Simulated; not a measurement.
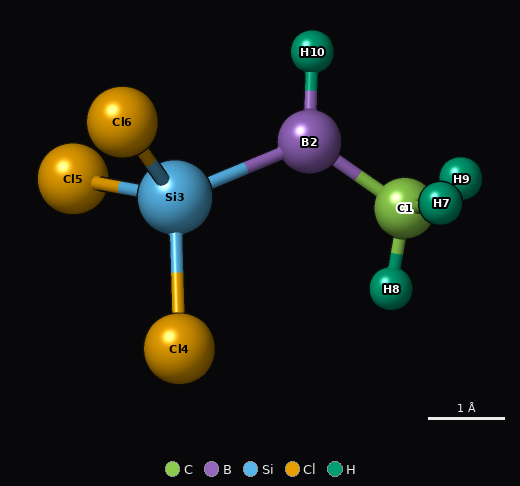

*The structure as given in the input (ball-and-stick view, seen at a tilt; atoms are numbered from 1 in the order of the input).*

Bond lengths as drawn: B–C 1.54 Å, B–H 1.20 Å, B–Si 2.01 Å, Cl–Si 2.05 Å and C–H 1.09 to 1.11 Å.

# CH4BCl3Si: molecular dynamics (part 1 of 2)

CH4BCl3Si, SMILES CB[Si](Cl)(Cl)Cl, computed with RKS revPBE-d3bj/6-31G*.

The geometry comes from this level: PBE0-D4/def2-TZVP. Figures and captions count atoms from 1; the log counts them from 0 in places.

## Input
```yaml
crystal:
  periodic: [false, false, false]
  atoms:
    - {symbol: C, position_ang: [0.373588, -1.400782, 0.731246]}
    - {symbol: B, position_ang: [0.726278, 0.020986, 0.250752]}
    - {symbol: Si, position_ang: [-0.557518, 1.174993, -0.777943]}
    - {symbol: Cl, position_ang: [-2.404610, 0.323660, -1.023971]}
    - {symbol: Cl, position_ang: [0.227657, 1.507343, -2.641223]}
    - {symbol: Cl, position_ang: [-0.831791, 2.979270, 0.148674]}
    - {symbol: H, position_ang: [-0.042560, -1.216724, 1.739932]}
    - {symbol: H, position_ang: [-0.416119, -1.908929, 0.175761]}
    - {symbol: H, position_ang: [1.230696, -2.059640, 0.881136]}
    - {symbol: H, position_ang: [1.777377, 0.528623, 0.518537]}
basis:
  gaussian: {orbitals: "6-31G*"}
hamiltonian: {xc: {name: revPBE}, dispersion: d3bj}
md: {timestep: 2 fs, n_steps: 30, ensemble: nve, temperature: 700, initial_velocities: maxwell_boltzmann, seed: 815}
```

Hardware: 4 threads of AMD EPYC, 23 GiB of memory available, shared host.

Command:
```bash
dft run in.yaml --threads 4 --pin off --events-out ev --progress --plain --max-ram 10444MiB
```

## What the program printed
```
Functional definition: revPBE
  name "revPBE"
  cite "Zhang & Yang, Phys. Rev. Lett. 80, 890 (1998) doi:10.1103/PhysRevLett.80.890"
  cite "Perdew, Burke & Ernzerhof, Phys. Rev. Lett. 77, 3865 (1996) doi:10.1103/PhysRevLett.77.3865"
  parameter kappa = 1.245
  parameter beta = 0.06672455060314922
  exchange = pbe_x(kappa = kappa, mu = beta*pi^2/3)
  correlation = pbe_c(beta = beta)
1367 factors; their error is unknown
mean field evaluation 1: about -47211.5493 eV, gradient 4.6e1 eV
mean field evaluation 2: about -47206.6312 eV, gradient 6.0e1 eV
mean field evaluation 4: about -47216.8101 eV, gradient 2.1e0 eV
mean field evaluation 8: about -47216.8227 eV, gradient 3.9e-2 eV
mean field evaluation 16: about -47216.7328 eV, gradient 2.1e-4 eV
mean field -47216.73279144 eV, -1735.1829254343 hartree, gradient 5.2e-5 eV, S^2 0.000000; 0 other end points of the search recorded, 0 dependent functions left out
the calculation of the forces begins
reference -47216.73283233 eV, -1735.1829269370 hartree; 40, 40 occupied and 74, 74 virtual orbitals, 1367 factors
md step     0: t =     0.00 fs  T =   700.0 K  F+E_penalty+E_count = -47217.49364275 eV  E_kin = 0.723856 eV  conserved = -47216.76978676 eV  (27 SCF iters)
these checks for a lower state are left out or cut short: starts, cluster_reference, orbital_swaps, neighbouring_geometries, increment
1367 factors; their error is unknown
mean field -47216.59691387 eV, -1735.1779320259 hartree, gradient 6.5e-6 eV, S^2 0.000000; 0 other end points of the search recorded, 0 dependent functions left out
the calculation of the forces begins
reference -47216.59695461 eV, -1735.1779335230 hartree; 40, 40 occupied and 74, 74 virtual orbitals, 1367 factors
md step     1: t =     2.00 fs  T =   598.2 K  F+E_penalty+E_count = -47217.36218709 eV  E_kin = 0.618541 eV  conserved = -47216.74364582 eV  (28 SCF iters, 5 dispersion substeps)
[... from here on the SCF iterations and repeated set-up lines of each step are left out, up to the last step ...]
md step     2: t =     4.00 fs  T =   531.9 K  F+E_penalty+E_count = -47217.30741024 eV  E_kin = 0.549999 eV  conserved = -47216.75741151 eV  (28 SCF iters, 5 dispersion substeps)
md step     3: t =     6.00 fs  T =   452.9 K  F+E_penalty+E_count = -47217.22282522 eV  E_kin = 0.468366 eV  conserved = -47216.75445903 eV  (29 SCF iters, 5 dispersion substeps)
md step     4: t =     8.00 fs  T =   363.2 K  F+E_penalty+E_count = -47217.11758664 eV  E_kin = 0.375561 eV  conserved = -47216.74202528 eV  (28 SCF iters, 5 dispersion substeps)
md step     5: t =    10.00 fs  T =   388.7 K  F+E_penalty+E_count = -47217.15388864 eV  E_kin = 0.401988 eV  conserved = -47216.75190086 eV  (28 SCF iters, 5 dispersion substeps)
md step     6: t =    12.00 fs  T =   428.8 K  F+E_penalty+E_count = -47217.20459740 eV  E_kin = 0.443367 eV  conserved = -47216.76123024 eV  (28 SCF iters, 5 dispersion substeps)
md step     7: t =    14.00 fs  T =   379.4 K  F+E_penalty+E_count = -47217.14169925 eV  E_kin = 0.392331 eV  conserved = -47216.74936856 eV  (28 SCF iters, 5 dispersion substeps)
md step     8: t =    16.00 fs  T =   366.7 K  F+E_penalty+E_count = -47217.12993428 eV  E_kin = 0.379163 eV  conserved = -47216.75077157 eV  (30 SCF iters, 5 dispersion substeps)
md step     9: t =    18.00 fs  T =   393.7 K  F+E_penalty+E_count = -47217.16341329 eV  E_kin = 0.407140 eV  conserved = -47216.75627300 eV  (29 SCF iters, 5 dispersion substeps)
md step    10: t =    20.00 fs  T =   393.4 K  F+E_penalty+E_count = -47217.15492588 eV  E_kin = 0.406763 eV  conserved = -47216.74816288 eV  (29 SCF iters, 5 dispersion substeps)
md step    11: t =    22.00 fs  T =   443.0 K  F+E_penalty+E_count = -47217.20634625 eV  E_kin = 0.458094 eV  conserved = -47216.74825203 eV  (29 SCF iters, 5 dispersion substeps)
md step    12: t =    24.00 fs  T =   531.0 K  F+E_penalty+E_count = -47217.30945785 eV  E_kin = 0.549135 eV  conserved = -47216.76032256 eV  (28 SCF iters, 5 dispersion substeps)
md step    13: t =    26.00 fs  T =   523.9 K  F+E_penalty+E_count = -47217.29979632 eV  E_kin = 0.541711 eV  conserved = -47216.75808492 eV  (28 SCF iters, 5 dispersion substeps)
md step    14: t =    28.00 fs  T =   488.3 K  F+E_penalty+E_count = -47217.24871649 eV  E_kin = 0.504936 eV  conserved = -47216.74378093 eV  (28 SCF iters, 5 dispersion substeps)
md step    15: t =    30.00 fs  T =   522.0 K  F+E_penalty+E_count = -47217.30321568 eV  E_kin = 0.539743 eV  conserved = -47216.76347251 eV  (28 SCF iters, 5 dispersion substeps)
md step    16: t =    32.00 fs  T =   458.0 K  F+E_penalty+E_count = -47217.22770238 eV  E_kin = 0.473561 eV  conserved = -47216.75414184 eV  (28 SCF iters, 5 dispersion substeps)
md step    17: t =    34.00 fs  T =   366.8 K  F+E_penalty+E_count = -47217.12425877 eV  E_kin = 0.379251 eV  conserved = -47216.74500772 eV  (28 SCF iters, 5 dispersion substeps)
md step    18: t =    36.00 fs  T =   345.2 K  F+E_penalty+E_count = -47217.11430989 eV  E_kin = 0.356931 eV  conserved = -47216.75737928 eV  (29 SCF iters, 5 dispersion substeps)
md step    19: t =    38.00 fs  T =   275.3 K  F+E_penalty+E_count = -47217.04279820 eV  E_kin = 0.284667 eV  conserved = -47216.75813090 eV  (29 SCF iters, 5 dispersion substeps)
md step    20: t =    40.00 fs  T =   199.8 K  F+E_penalty+E_count = -47216.94195265 eV  E_kin = 0.206645 eV  conserved = -47216.73530734 eV  (29 SCF iters, 5 dispersion substeps)
md step    21: t =    42.00 fs  T =   269.9 K  F+E_penalty+E_count = -47217.04329237 eV  E_kin = 0.279097 eV  conserved = -47216.76419532 eV  (30 SCF iters, 5 dispersion substeps)
md step    22: t =    44.00 fs  T =   271.7 K  F+E_penalty+E_count = -47217.03503221 eV  E_kin = 0.280987 eV  conserved = -47216.75404561 eV  (30 SCF iters, 5 dispersion substeps)
md step    23: t =    46.00 fs  T =   233.0 K  F+E_penalty+E_count = -47216.99075913 eV  E_kin = 0.240945 eV  conserved = -47216.74981429 eV  (29 SCF iters, 5 dispersion substeps)
md step    24: t =    48.00 fs  T =   233.9 K  F+E_penalty+E_count = -47216.99489459 eV  E_kin = 0.241915 eV  conserved = -47216.75297991 eV  (28 SCF iters, 5 dispersion substeps)
md step    25: t =    50.00 fs  T =   214.2 K  F+E_penalty+E_count = -47216.98374262 eV  E_kin = 0.221538 eV  conserved = -47216.76220477 eV  (29 SCF iters, 5 dispersion substeps)
md step    26: t =    52.00 fs  T =   140.4 K  F+E_penalty+E_count = -47216.88359646 eV  E_kin = 0.145231 eV  conserved = -47216.73836534 eV  (30 SCF iters, 5 dispersion substeps)
md step    27: t =    54.00 fs  T =   197.6 K  F+E_penalty+E_count = -47216.96102561 eV  E_kin = 0.204382 eV  conserved = -47216.75664401 eV  (29 SCF iters, 5 dispersion substeps)
md step    28: t =    56.00 fs  T =   273.8 K  F+E_penalty+E_count = -47217.04252441 eV  E_kin = 0.283131 eV  conserved = -47216.75939334 eV  (29 SCF iters, 5 dispersion substeps)
md step    29: t =    58.00 fs  T =   278.7 K  F+E_penalty+E_count = -47217.03717245 eV  E_kin = 0.288210 eV  conserved = -47216.74896271 eV  (28 SCF iters, 5 dispersion substeps)
these checks for a lower state are left out or cut short: starts, cluster_reference, orbital_swaps, neighbouring_geometries, increment
1367 factors; their error is unknown
mean field -47216.36077135 eV, -1735.1692539481 hartree, gradient 8.5e-6 eV, S^2 0.000000; 0 other end points of the search recorded, 0 dependent functions left out
the calculation of the forces begins
reference -47216.36081328 eV, -1735.1692554894 hartree; 40, 40 occupied and 74, 74 virtual orbitals, 1367 factors
1367 factors; their error is unknown
mean field evaluation 256: about -47216.4410 eV, gradient 1.4e0 eV
mean field -47216.36077135 eV, -1735.1692539481 hartree, gradient 1.0e-5 eV, S^2 0.000000; 1 other end points of the search recorded, 0 dependent functions left out
the calculation of the forces begins
reference -47216.36081328 eV, -1735.1692554894 hartree; 40, 40 occupied and 74, 74 virtual orbitals, 1367 factors
md step    30: t =    60.00 fs  T =   322.3 K  F+E_penalty+E_count = -47217.08388553 eV  E_kin = 0.333252 eV  conserved = -47216.75063328 eV  (29 SCF iters, 5 dispersion substeps)
```

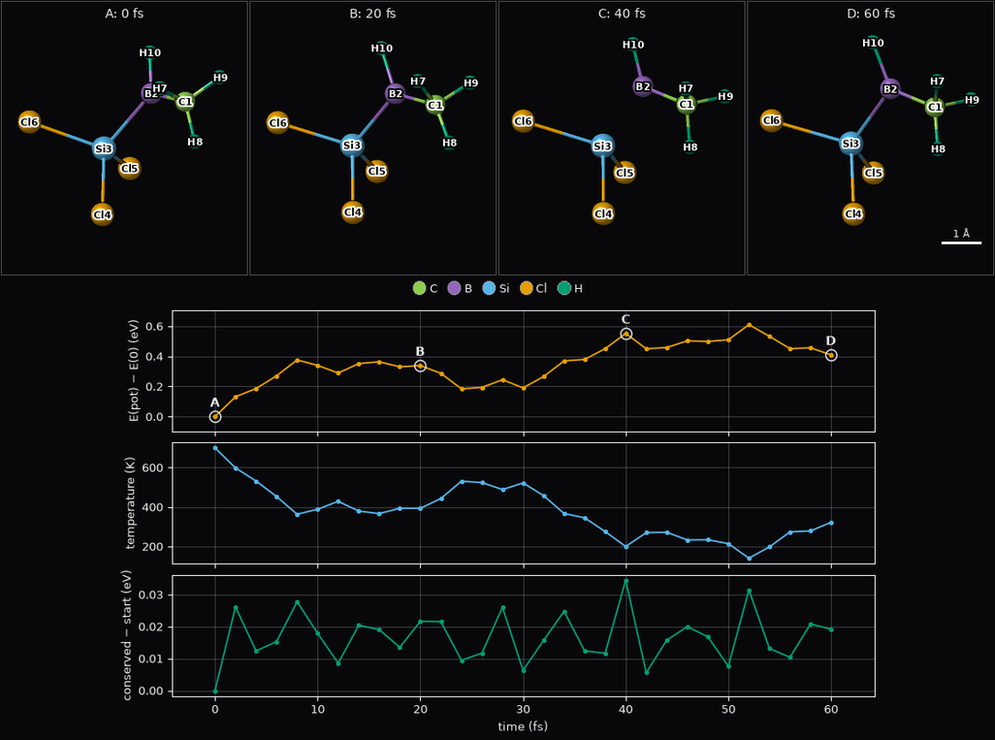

*Frames of the molecular dynamics (ball-and-stick, seen at a tilt) above the curves, on which the letters mark them.*

The trajectory kept here has 31 frames over 60 fs. The temperature starts at 700 K, ranges from 140 to 700 K and averages 288 K over the second half. The potential energy ends 0.410 eV above its first value. The conserved quantity stays within 0.034 eV. After an unweighted best fit of the last frame on the first, the root-mean-square displacement is 0.51 Å, and H10 has moved furthest (0.90 Å).

```
Total energy: -47217.08392747 eV, -1735.1958294456 hartree
Atom 0 at     0.268571    -1.585706     0.707457 Å, force     0.394912    -0.447646     0.677983 eV/Å
Atom 1 at     0.549137    -0.057061     0.694400 Å, force     0.450490     1.150660     0.226747 eV/Å
Atom 2 at    -0.436406     1.184263    -0.730401 Å, force    -0.833720     0.281734    -0.465831 eV/Å
Atom 3 at    -2.336485     0.197689    -1.031431 Å, force     0.677086     0.450455     0.280478 eV/Å
Atom 4 at     0.125858     1.590504    -2.781938 Å, force     0.128531    -0.320170     1.168333 eV/Å
Atom 5 at    -0.793027     3.123563     0.123485 Å, force     0.166806    -0.911833    -0.297415 eV/Å
Atom 6 at     0.390451    -2.001776     1.762882 Å, force    -0.303611     0.197371    -1.051058 eV/Å
Atom 7 at    -0.633389    -1.959059     0.181282 Å, force     0.027218     0.229123     0.373877 eV/Å
Atom 8 at     1.106224    -2.036417     0.116740 Å, force     0.100751     0.118201     0.146217 eV/Å
Atom 9 at     1.283725     0.553744     1.552523 Å, force    -0.808463    -0.747893    -1.059331 eV/Å
Dipole moment:     0.455273    -0.604086     0.405999 e Å
```

## Trajectory as extended XYZ (Å, eV, eV/Å), 31 frames, from step=0 to step=30
```
10
Properties=species:S:1:pos:R:3:forces:R:3 step=0 time_fs=0.0 energy=-47217.49364 temperature=700.0
C     0.3736   -1.4008    0.7312   -0.0141  -0.0156  -0.0394
B     0.7263    0.0210    0.2508    0.0558   0.1724  -0.0863
Si   -0.5575    1.1750   -0.7779    0.2849  -0.2938   0.2651
Cl   -2.4046    0.3237   -1.0240   -0.6329  -0.3206  -0.0711
Cl    0.2277    1.5073   -2.6412    0.2952   0.1053  -0.6437
Cl   -0.8318    2.9793    0.1487   -0.0792   0.6321   0.3443
H    -0.0426   -1.2167    1.7399   -0.1324   0.0399   0.3123
H    -0.4161   -1.9089    0.1758   -0.2779  -0.1914  -0.1835
H     1.2307   -2.0596    0.8811    0.3031  -0.2369   0.0517
H     1.7774    0.5286    0.5185    0.1976   0.1086   0.0504
10
Properties=species:S:1:pos:R:3:forces:R:3 step=1 time_fs=2.0 energy=-47217.36219 temperature=598.2
C     0.3713   -1.4025    0.7276    0.6302  -0.4102  -0.1038
B     0.6975    0.0235    0.2531   -1.0368  -0.6418  -0.0886
Si   -0.5516    1.1753   -0.7639    0.2016  -0.1913  -0.3177
Cl   -2.3908    0.3248   -1.0247   -0.7554  -0.3783  -0.0555
Cl    0.2191    1.5109   -2.6478    0.2608   0.0614  -0.4230
Cl   -0.8304    2.9759    0.1425   -0.0913   0.8002   0.4619
H    -0.0323   -1.2640    1.7333   -0.1596   0.2562   0.7946
H    -0.4458   -1.8912    0.2102   -0.2349  -0.5658  -0.4674
H     1.2814   -2.0376    0.8772   -0.5350   0.1101  -0.2203
H     1.6822    0.4744    0.5931    1.7205   0.9595   0.4198
10
Properties=species:S:1:pos:R:3:forces:R:3 step=2 time_fs=4.0 energy=-47217.30741 temperature=531.9
C     0.3710   -1.4055    0.7236   -0.1883  -0.7735   0.2312
B     0.6649    0.0237    0.2552    0.0380  -0.4746   0.5804
Si   -0.5454    1.1754   -0.7503    0.0629  -0.0098  -0.9106
Cl   -2.3777    0.3255   -1.0254   -0.8628  -0.4280  -0.0413
Cl    0.2109    1.5145   -2.6549    0.2318   0.0133  -0.1968
Cl   -0.8292    2.9735    0.1369   -0.0983   0.9394   0.5623
H    -0.0282   -1.3014    1.7570    0.1522   0.3008   0.2277
H    -0.4844   -1.8951    0.2268    0.4110  -0.4395  -0.2586
H     1.3116   -2.0114    0.8648   -0.8114   0.0903  -0.3305
H     1.6529    0.4569    0.6837    1.0650   0.7815   0.1362
10
Properties=species:S:1:pos:R:3:forces:R:3 step=3 time_fs=6.0 energy=-47217.22282 temperature=452.9
C     0.3702   -1.4110    0.7203   -1.4515  -0.7348   0.5947
B     0.6325    0.0223    0.2594    1.8761   0.0054   1.6513
Si   -0.5391    1.1754   -0.7379   -0.1164   0.2179  -1.4592
Cl   -2.3656    0.3257   -1.0262   -0.9558  -0.4688  -0.0304
Cl    0.2029    1.5181   -2.6621    0.2143  -0.0348   0.0160
Cl   -0.8280    2.9720    0.1319   -0.1016   1.0521   0.6428
H    -0.0183   -1.3273    1.7895    0.4111   0.2897  -0.5064
H    -0.5073   -1.9159    0.2334    0.8916  -0.2079  -0.0290
H     1.3107   -1.9817    0.8398   -0.3279  -0.3033  -0.2696
H     1.6645    0.4693    0.7796   -0.4398   0.1846  -0.6101
10
Properties=species:S:1:pos:R:3:forces:R:3 step=4 time_fs=8.0 energy=-47217.11759 temperature=363.2
C     0.3647   -1.4189    0.7190   -1.8780  -0.3649   0.6284
B     0.6068    0.0208    0.2694    2.7250   0.1253   2.2193
Si   -0.5330    1.1757   -0.7276   -0.2695   0.3890  -1.8898
Cl   -2.3546    0.3255   -1.0270   -1.0335  -0.4998  -0.0232
Cl    0.1951    1.5217   -2.6694    0.2098  -0.0747   0.1931
Cl   -0.8269    2.9717    0.1276   -0.1051   1.1473   0.7039
H     0.0073   -1.3421    1.8026    0.3773   0.2427  -0.6192
H    -0.4961   -1.9446    0.2389    0.6916  -0.1675  -0.0704
H     1.2973   -1.9636    0.8044    0.3743  -0.6750  -0.1538
H     1.6592    0.4888    0.8521   -1.0919  -0.1224  -0.9884
10
Properties=species:S:1:pos:R:3:forces:R:3 step=5 time_fs=10.0 energy=-47217.15389 temperature=388.7
C     0.3531   -1.4279    0.7197   -0.6540  -0.2514   0.2806
B     0.5909    0.0198    0.2874    2.6167   0.0004   2.1245
Si   -0.5273    1.1766   -0.7198   -0.3431   0.4190  -2.1541
Cl   -2.3446    0.3246   -1.0279   -1.0965  -0.5202  -0.0194
Cl    0.1876    1.5252   -2.6764    0.2161  -0.1000   0.3222
Cl   -0.8260    2.9727    0.1240   -0.1093   1.2264   0.7462
H     0.0475   -1.3477    1.7919    0.0999   0.1373  -0.0157
H    -0.4583   -1.9797    0.2418   -0.0617  -0.3260  -0.3237
H     1.2982   -1.9713    0.7632    0.2637  -0.4407  -0.0753
H     1.6119    0.5035    0.8866   -0.9316  -0.1446  -0.8852
10
Properties=species:S:1:pos:R:3:forces:R:3 step=6 time_fs=12.0 energy=-47217.20460 temperature=428.8
C     0.3394   -1.4378    0.7212    0.8405  -0.5597  -0.4113
B     0.5843    0.0188    0.3130    1.5158  -0.3883   1.2954
Si   -0.5220    1.1780   -0.7150   -0.3265   0.2981  -2.2401
Cl   -2.3359    0.3233   -1.0288   -1.1456  -0.5307  -0.0192
Cl    0.1803    1.5285   -2.6831    0.2299  -0.1099   0.4025
Cl   -0.8252    2.9750    0.1213   -0.1122   1.2810   0.7675
H     0.0914   -1.3480    1.7807   -0.1944  -0.0360   0.7240
H    -0.4230   -2.0274    0.2322   -0.5463  -0.2582  -0.3481
H     1.3092   -1.9960    0.7191   -0.3255   0.1162   0.0508
H     1.5289    0.5127    0.8873    0.0643   0.1875  -0.2215
10
Properties=species:S:1:pos:R:3:forces:R:3 step=7 time_fs=14.0 energy=-47217.14170 temperature=379.4
C     0.3285   -1.4494    0.7215    1.0352  -0.9943  -0.5952
B     0.5831    0.0164    0.3432   -0.1965  -1.0097   0.0169
Si   -0.5172    1.1799   -0.7133   -0.2492   0.1055  -2.1747
Cl   -2.3284    0.3213   -1.0297   -1.1815  -0.5338  -0.0219
Cl    0.1732    1.5318   -2.6894    0.2484  -0.1092   0.4433
Cl   -0.8245    2.9787    0.1194   -0.1099   1.2933   0.7632
H     0.1279   -1.3496    1.7972   -0.2537  -0.2824   0.4718
H    -0.4085   -2.0849    0.2093   -0.3299   0.3321   0.0957
H     1.3078   -2.0161    0.6769   -0.4883   0.3861   0.2119
H     1.4483    0.5291    0.8794    1.5254   0.8123   0.7889
10
Properties=species:S:1:pos:R:3:forces:R:3 step=8 time_fs=16.0 energy=-47217.12993 temperature=366.7
C     0.3208   -1.4642    0.7198    0.5516  -0.9507  -0.0123
B     0.5812    0.0104    0.3734   -0.3831  -0.7412  -0.3136
Si   -0.5127    1.1819   -0.7145   -0.1486  -0.0462  -2.0013
Cl   -2.3222    0.3188   -1.0306   -1.2035  -0.5327  -0.0246
Cl    0.1665    1.5350   -2.6951    0.2699  -0.1054   0.4573
Cl   -0.8239    2.9838    0.1183   -0.0990   1.2425   0.7278
H     0.1547   -1.3621    1.8318   -0.2054  -0.4959  -0.4195
H    -0.4067   -2.1296    0.1901   -0.1058   0.8317   0.4661
H     1.2876   -2.0215    0.6429   -0.0613   0.2263   0.2991
H     1.4262    0.5765    0.9018    1.3852   0.5717   0.8209
```

The run behind this (10 atoms in its input) needed 38 s (wall time) on 4 threads of AMD EPYC 7B13. The machine was shared, and the program was a development build.
